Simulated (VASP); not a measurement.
# Core-hole spectrum of CdSe

Wanted: the near-edge structure of CdSe. The cell has space group F-43m, a computed entry that need not be the common form of this compound. The start is a computed cell from the Materials Project.

Method: PBE; plane waves and PAW (Cd, Cd, Se), in the first sound run; inputs show where later runs differ, in VASP 6.6.1.

## (1) The starting structure

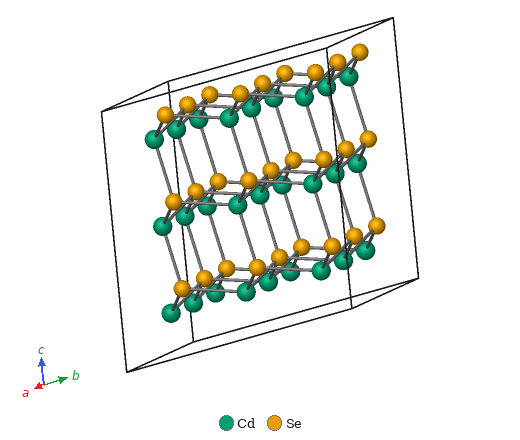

The cell as given, slightly off an axis (cadmium teal, selenium orange).

The cell holds 54 atoms: 27 Cd and 27 Se. Cell: a = 13.026 Å, b = 13.026 Å, c = 13.026 Å, α = 60.0°, β = 60.0°, γ = 60.0°. It derives from CdSe, repeated 3×3×3. Nearest the centre at fractional (0.000, 0.000, 0.000): Cd1 at 0.00 Å, Se28 at 2.66 Å, Se46 at 2.66 Å, Se30 at 2.66 Å, Se34 at 2.66 Å, Cd20 at 4.34 Å, Cd4 at 4.34 Å, Cd2 at 4.34 Å.

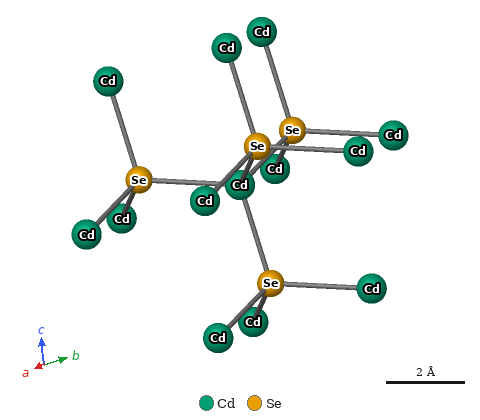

The atoms within 5 Å of the centre.

## (2) Supercell without a hole

The cell without a hole gives, with ICORELEVEL = 1, the Kohn-Sham core levels of the initial state. It is a supercell, which puts a hole 13.0 Å from its nearest image.

The input, INCAR:

```
SYSTEM = CdSe
PREC = Accurate
ENCUT = 400
EDIFF = 1E-06
NELM = 100
ISMEAR = 0
SIGMA = 0.05
LREAL = Auto
ALGO = Normal
GGA = PE
LWAVE = .FALSE.
LCHARG = .FALSE.
NCORE = 8
ICORELEVEL = 1
```

The input, POSCAR:

```
CdSe
1.0
    0.0000000000      9.2108135958      9.2108135958
    9.2108135958      0.0000000000      9.2108135958
    9.2108135958      9.2108135958      0.0000000000
Cd Cd Se
1 26 27
Direct
    0.0000000000      0.0000000000      0.0000000000
    0.0000000000      0.0000000000      0.3333333333
    0.0000000000      0.0000000000      0.6666666667
    0.0000000000      0.3333333333      0.0000000000
    0.0000000000      0.3333333333      0.3333333333
    0.0000000000      0.3333333333      0.6666666667
    0.0000000000      0.6666666667      0.0000000000
    0.0000000000      0.6666666667      0.3333333333
    0.0000000000      0.6666666667      0.6666666667
    0.3333333333      0.0000000000      0.0000000000
    0.3333333333      0.0000000000      0.3333333333
    0.3333333333      0.0000000000      0.6666666667
    0.3333333333      0.3333333333      0.0000000000
    0.3333333333      0.3333333333      0.3333333333
    0.3333333333      0.3333333333      0.6666666667
    0.3333333333      0.6666666667      0.0000000000
    0.3333333333      0.6666666667      0.3333333333
    0.3333333333      0.6666666667      0.6666666667
    0.6666666667      0.0000000000      0.0000000000
    0.6666666667      0.0000000000      0.3333333333
    0.6666666667      0.0000000000      0.6666666667
    0.6666666667      0.3333333333      0.0000000000
    0.6666666667      0.3333333333      0.3333333333
    0.6666666667      0.3333333333      0.6666666667
    0.6666666667      0.6666666667      0.0000000000
    0.6666666667      0.6666666667      0.3333333333
    0.6666666667      0.6666666667      0.6666666667
    0.0833333333      0.0833333333      0.0833333333
    0.0833333333      0.0833333333      0.4166666667
    0.0833333333      0.0833333333      0.7500000000
    0.0833333333      0.4166666667      0.0833333333
    0.0833333333      0.4166666667      0.4166666667
    0.0833333333      0.4166666667      0.7500000000
    0.0833333333      0.7500000000      0.0833333333
    0.0833333333      0.7500000000      0.4166666667
    0.0833333333      0.7500000000      0.7500000000
    0.4166666667      0.0833333333      0.0833333333
    0.4166666667      0.0833333333      0.4166666667
    0.4166666667      0.0833333333      0.7500000000
    0.4166666667      0.4166666667      0.0833333333
    0.4166666667      0.4166666667      0.4166666667
    0.4166666667      0.4166666667      0.7500000000
    0.4166666667      0.7500000000      0.0833333333
    0.4166666667      0.7500000000      0.4166666667
    0.4166666667      0.7500000000      0.7500000000
    0.7500000000      0.0833333333      0.0833333333
    0.7500000000      0.0833333333      0.4166666667
    0.7500000000      0.0833333333      0.7500000000
    0.7500000000      0.4166666667      0.0833333333
    0.7500000000      0.4166666667      0.4166666667
    0.7500000000      0.4166666667      0.7500000000
    0.7500000000      0.7500000000      0.0833333333
    0.7500000000      0.7500000000      0.4166666667
    0.7500000000      0.7500000000      0.7500000000
```

The input, KPOINTS:

```
Automatic mesh
0
Gamma
2 2 2
0 0 0
```

Potentials, in the order of the species: Cd, Cd and Se (PBE family, release 64).

Command:

```bash
$ mpirun -np 8 vasp_std
```

The program printed:

```text
[banner, memory and clock lines left out]
running    8 mpi-ranks, on    1 nodes
 distrk:  each k-point on    8 cores,    1 groups
 distr:  one band on    8 cores,    1 groups

 POSCAR found type information on POSCAR CdCdSe
 POSCAR found :  3 types and      54 ions
|                                                                             |
|           W    W    AA    RRRRR   N    N  II  N    N   GGGG   !!!           |
|           W    W   A  A   R    R  NN   N  II  NN   N  G    G  !!!           |
|           W    W  A    A  R    R  N N  N  II  N N  N  G       !!!           |
|           W WW W  AAAAAA  RRRRR   N  N N  II  N  N N  G  GGG   !            |
|           WW  WW  A    A  R   R   N   NN  II  N   NN  G    G                |
|           W    W  A    A  R    R  N    N  II  N    N   GGGG   !!!           |
|                                                                             |
|     For optimal performance we recommend to set                             |
|       NCORE = 2 up to number-of-cores-per-socket                            |
|     NCORE specifies how many cores store one orbital (NPAR=cpu/NCORE).      |
|     This setting can greatly improve the performance of VASP for DFT.       |
|     The default, NCORE=1 might be grossly inefficient on modern             |
|     multi-core architectures or massively parallel machines. Do your        |
|     Unfortunately you need to use the default for GW and RPA                |
|     calculations (for HF NCORE is supported but not extensively tested      |
|     yet).                                                                   |
|                                                                             |

 LDA part: xc-table for (Slater+PW92), standard interpolation
 POSCAR, INCAR and KPOINTS ok, starting setup
 FFT: planning ... GRIDC
 FFT: planning ... GRID_SOFT
 FFT: planning ... GRID
 WAVECAR not read
 entering main loop
       N       E                     dE             d eps       ncg     rms          rms(c)
DAV:   1     0.308460389149E+04    0.30846E+04   -0.19887E+05  1754   0.123E+03
DAV:   2     0.664749254444E+02   -0.30181E+04   -0.29330E+04  1939   0.336E+02
DAV:   3    -0.154325957237E+03   -0.22080E+03   -0.21886E+03  1964   0.870E+01
DAV:   4    -0.158356356242E+03   -0.40304E+01   -0.40077E+01  1932   0.104E+01
DAV:   5    -0.158420063419E+03   -0.63707E-01   -0.63630E-01  1932   0.110E+00    0.307E+01
DAV:   6    -0.148528212631E+03    0.98919E+01   -0.21943E+01  1969   0.128E+01    0.242E+01
DAV:   7    -0.148151486453E+03    0.37673E+00   -0.91959E+00  1868   0.458E+00    0.835E+00
DAV:   8    -0.148074377588E+03    0.77109E-01   -0.11824E+00  1825   0.317E+00    0.152E+00
DAV:   9    -0.148075683933E+03   -0.13063E-02   -0.16007E-01  1860   0.140E+00    0.645E-01
DAV:  10    -0.148076267853E+03   -0.58392E-03   -0.14640E-02  1860   0.442E-01    0.270E-01
DAV:  11    -0.148078083288E+03   -0.18154E-02   -0.43149E-03  1788   0.123E-01    0.129E-01
DAV:  12    -0.148077966664E+03    0.11662E-03   -0.15497E-03  1988   0.122E-01    0.458E-02
DAV:  13    -0.148077999597E+03   -0.32933E-04   -0.25005E-04  1780   0.421E-02    0.211E-02
DAV:  14    -0.148077998429E+03    0.11680E-05   -0.38194E-05  1924   0.103E-02    0.104E-02
DAV:  15    -0.148078002193E+03   -0.37642E-05   -0.37885E-06  1452   0.511E-03    0.222E-03
DAV:  16    -0.148078002148E+03    0.45329E-07   -0.11241E-06  1076   0.249E-03
   1 F= -.14807800E+03 E0= -.14807800E+03  d E =-.958917E-13
```

Elapsed: 5.5 min, on 8 MPI ranks of AMD EPYC 7R43, shared host; peak memory 3 GiB.

Lines that name or quote the potential files are left out of all logs, and their timing lines are given in words.

(Part 1 of 5 ends here.)

[Lines on the potential files, build, host, timing and source positions are cut from VASP's logs without a mark.]

[Logs are printed without paths, hosts, clocks, repeated set-up lines and the standing remarks that a program may print on its own settings, such as how far it seeks lower states.]

[Hosts, paths, dates, database ids (printed as entryN), source tags and the programs' standing remarks are cut or masked in the printed files.]
